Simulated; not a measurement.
Single-point calculation of Ta

- system: Ta (Fm-3m, 1 atom in the cell)
- method: DFT, PBE, plane waves, PAW, no spin polarisation

The structure derives from an entry of the Crystallography Open Database. Figures and captions count atoms from 1; the log counts them from 0 in places.

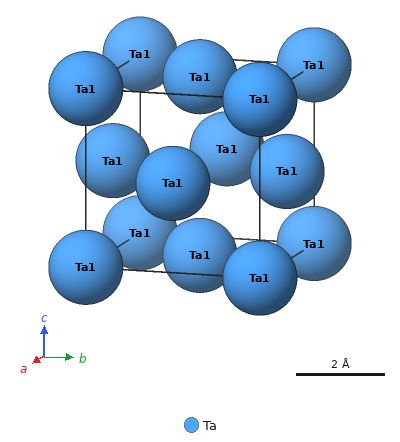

Figure 1. The structure as given in the input (spheres-only view of the cell 4 times as large as that of the calculation, set on its symmetry axes, seen slightly off an axis; atoms are numbered from 1 in the order of the input).

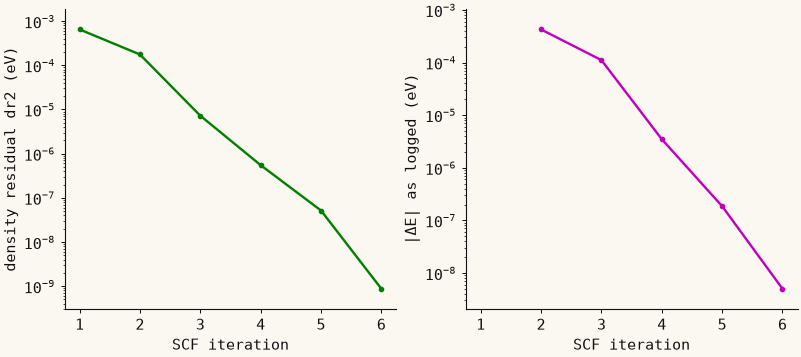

Figure 2. Convergence of the self-consistent field: density residual dr2 and size of the energy change against the SCF iteration. The residual falls at every step.

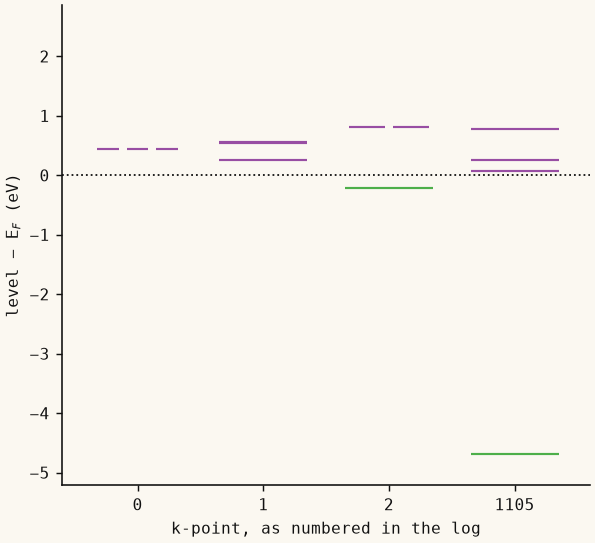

Figure 3. Kohn–Sham levels near the Fermi level (dotted) at the few k-points that the log prints; levels within 0.02 eV of each other stand side by side. The system is metallic on the full mesh.

The input that produced these results follows, with the program's output.

### Input
```yaml
crystal:
  lattice:
    - [2.9525883345, 0.0, 0.0]
    - [0.0, 4.1755904667, 0.0]
    - [1.4762941672, 2.0877952334, 1.4762941672]
  atoms:
    - { symbol: Ta, position: [0.0, 0.0, 0.0] }
kpoints:
  mp_grid: { grid: [12, 8, 23] }
hamiltonian:
  xc: pbe
scf:
  occupations: { method: gaussian, width: 0.1 }
  n_extra_bands: 2
output:
  forces: true
  eigenvalues: true
  stress: true
```

Command:
```bash
dft run input.yaml --threads 1 --pin off --max-ram 2560MiB --backend cpu --events-out ev --progress --plain --runs-dir out
```

### What the program printed
```
Warning: crystal.symmetry: narrowed to the stabiliser of the k-point mesh — unitary ops 48 → 2; excluded 46 operations that carry a point of the 12×8×23 mesh (shift [0, 0, 0]) off the mesh (the run samples exactly the mesh kpoints.mp_grid names, as under crystal.symmetry.detect: false, and its converged state has the mesh's symmetry, not the crystal's; ε∞, the Born charges and the force constants of a linear response (`dielectric:` by the response, `phonons.method: dfpt`) are averaged over those of the crystal's operations that the state keeps within a tolerance, where `mesh_tensors`, `unaveraged_element` or `gamma_mean_max_change_ev_ang2` stands beside them; a row that `dielectric.field_direction` solves alone is averaged likewise, with nothing beside; a Γ-centred mesh of equal divisions is mapped onto itself by every operation and keeps the whole group, as does a half-shifted one under kpoints.further_shifts: images)
scf.n_extra_bands = 2 over 7 filled bands (N_el = 13.0): the run solves 9 bands
Engine: dft, aarch64-unknown-linux-gnu
Pseudopotentials: kind: paw
Pseudopotential: Ta, paw, valence charge 13, recommended cutoff 420 eV (normal), Ta.paw
Functional definition: PBE
  parameter kappa = 0.804
  parameter beta = 0.06672455060314922
  exchange = pbe_x(kappa = kappa, mu = beta*pi^2/3)
  correlation = pbe_c(beta = beta)
Crystal: 1 atoms, lattice volume = 18.201 Å³
Basis set: ecut = 420 eV, 339 PW (Γ), exchange–correlation on 40×60×40 points (8 copies of the dense FFT grid, shifted against one another)
Bands: 9, of which v1, the nominal top of the filled ones, is band 7 counted from 1 (6 counted from 0)
Symmetry: 2 space group operations
k-points: 1106 of 2208
Non-local potential: Ta, projectors of the file, l = 0: 3, l = 1: 2, l = 2: 2, l = 3: 1
PAW form: soft (Blöchl's): semilocal exchange-correlation on the pseudo side does not see the compensation charge
PAW one-centre angular grid: Ta, 590 points (default); XC on 64 Gauss nodes
Initial density: superposition of atomic densities (neutral atoms: chi_scale 0, normalization atom), corrected by the library's trained network
Initial wavefunctions: pseudopotential atomic-orbital guess
Functional: x = pbe(κ = 0.804, μ = 0.2195149727645171), c = pbe(β = 0.06672455060314922)
SCF iter   1: F=—  HF=-9931.999783 eV  |F-HF|=—  |Δ(HF+E_count)|=         —  Δρ=2.95e-3  dr2=6.49e-4  ethr=1.77e-3  ⟨swp⟩=5.1  Hψ=57584  notcnv=0
preconditioner: auto → none  [metal: Δε(μ)=0.004 eV  Ē_g=5.270 eV  σ=0.100 eV  W_gap=0.02  n_scr=0 (ndim 8)  ℏωp=19.5 eV  f_vac=0.000  D(μ)=1.20/eV (n_scr^D=14)]
SCF iter   2: F=—  HF=-9932.000208 eV  |F-HF|=—  |Δ(HF+E_count)|=   4.25e-4  Δρ=1.59e-3  dr2=1.76e-4  ethr=4.99e-6  ⟨swp⟩=2.6  Hψ=24763  notcnv=0
SCF iter   3: F=—  HF=-9932.000319 eV  |F-HF|=—  |Δ(HF+E_count)|=   1.11e-4  Δρ=2.95e-4  dr2=7.23e-6  ethr=1.36e-6  ⟨swp⟩=2.5  Hψ=15944  notcnv=0
SCF iter   4: F=—  HF=-9932.000315 eV  |F-HF|=—  |Δ(HF+E_count)|=   3.49e-6  Δρ=1.03e-4  dr2=5.49e-7  ethr=5.56e-8  ⟨swp⟩=2.0  Hψ=16152  notcnv=0
iter 5 did not close the SCF: its close was put off for the readings that it lacked (scf_convergence_deferred on its scf_iter line)
SCF iter   5: F=-9932.000315 eV  HF=-9932.000315 eV  |F-HF|=1.23e-8  |Δ(HF+E_count)|=   1.86e-7  Δρ=3.27e-5  dr2=5.16e-8  ethr=4.22e-9  ⟨swp⟩=1.6  Hψ=12715  notcnv=0
SCF iter   6: F=-9932.000315 eV  HF=-9932.000315 eV  |F-HF|=5.22e-10  |Δ(HF+E_count)|=   5.01e-9  Δρ=3.84e-6  dr2=8.73e-10  ethr=3.97e-10  ⟨swp⟩=2.9  Hψ=36446  notcnv=0
SCF 1 converged in 6 iterations: F = -9932.000315 eV  dr2 = 8.73e-10
  greatest PAW one-centre occupation: 0.999 electrons in one spin orbital (limit 2), on the Ta atom at site 0 (counted from 0), in its partial waves of l = 0
SCF converged after 6 iterations
Free energy (F): -9932.000315 eV
Harris-Foulkes:  -9932.000315 eV  (|F-HF|=5.22e-10)
Internal energy: -9931.994281 eV  (E = F + TS)
E sigma→0 (E₀):  -9931.997298 eV
Entropy (-TS):   -0.006035 eV (-6.035 meV/atom)
Fermi energy:    18.791095 eV
--- Per-component energies (eV) ---
  E_band       = -106.140141
  E_kinetic    = 366.042540
  E_local      = -553.171693  (includes V_loc(G=0)·N_el)
  E_nonlocal   = 14.522280
  E_hartree    = 191.664760
  E_xc         = -218.493732
  E_vxc        = -204.076964  (∫ρ·V_xc dr)
  E_paw        = -8396.526537  (= ΣΔE_a)
  E_vpaw       = -112.785648  (= ΣTr[D̂ρ^β])
  E_aug_tail   = 0.000182  (compensation charges beyond the density's cutoff)
  E_ewald      = -1336.032082
  E_smearing   = -0.006035  (= −TS)
  E_closure    = -0.000000  (closes the sum)
  Σ components = -9932.000315   (vs F -9932.000315, Δ=0.00e0)
--- Forces (eV/Å), atoms counted from 1 ---
  atom   1  Ta     0.00000000     0.00000000     0.00000000
  max |Σ_I F_I| component: 0.00e0 eV/Å
--- Stress (GPa, compression-positive) ---
        7.416611      -0.046278       0.138898
       -0.046278       6.696228      -0.112121
        0.138898      -0.112121       6.830409
  P = ⅓ Tr σ = 6.9811 GPa (69.811 kbar)
--- Band table (eV; the first three rows and the last of 1106) ---
  k-point 0: bands = ["-48.6942", "-14.6644", "-14.6636", "-14.6627", "10.5551", "19.2348", "19.2354", "19.2357", "22.3677"]
  k-point 1: bands = ["-48.6893", "-14.7193", "-14.6794", "-14.6665", "10.7641", "19.0422", "19.3286", "19.3543", "22.1765"]
  k-point 2: bands = ["-48.6753", "-14.8685", "-14.7260", "-14.6780", "11.3613", "18.5772", "19.5984", "19.6050", "21.7073"]
  k-point 1105: bands = ["-48.5916", "-15.7890", "-14.8250", "-14.8161", "14.1101", "18.8698", "19.0401", "19.5750", "24.7932"]
```

### Summary

| quantity | value |
| --- | --- |
| outcome | converged |
| space group (tolerance 0.01 Å) | Fm-3m (225) |
| electrons treated | 13 |
| free energy | −9932.0003 eV |
| Fermi energy | 18.791 eV |
| gap on the k-point mesh | none (metallic) |
| pressure | 6.98 GPa |
| largest force (length of the vector) | under 0.001 eV/Å |
| hardware | 1 thread of Arm Neoverse V2, 24 GiB of memory available, shared host |
| wall time | 9.2 s |
| peak memory | 0.46 GiB |

### Remarks

Settings chosen away from the usual ones: hamiltonian.xc set to pbe (from pbesol); scf.n_extra_bands set to 2; basis.ecutwfc removed. The program warns: the k-point mesh lowers the symmetry that the run can use. Spin–orbit coupling is left out, which matters for Ta. The cell is under a pressure of 7.0 GPa at this level, so it is not at its equilibrium volume.
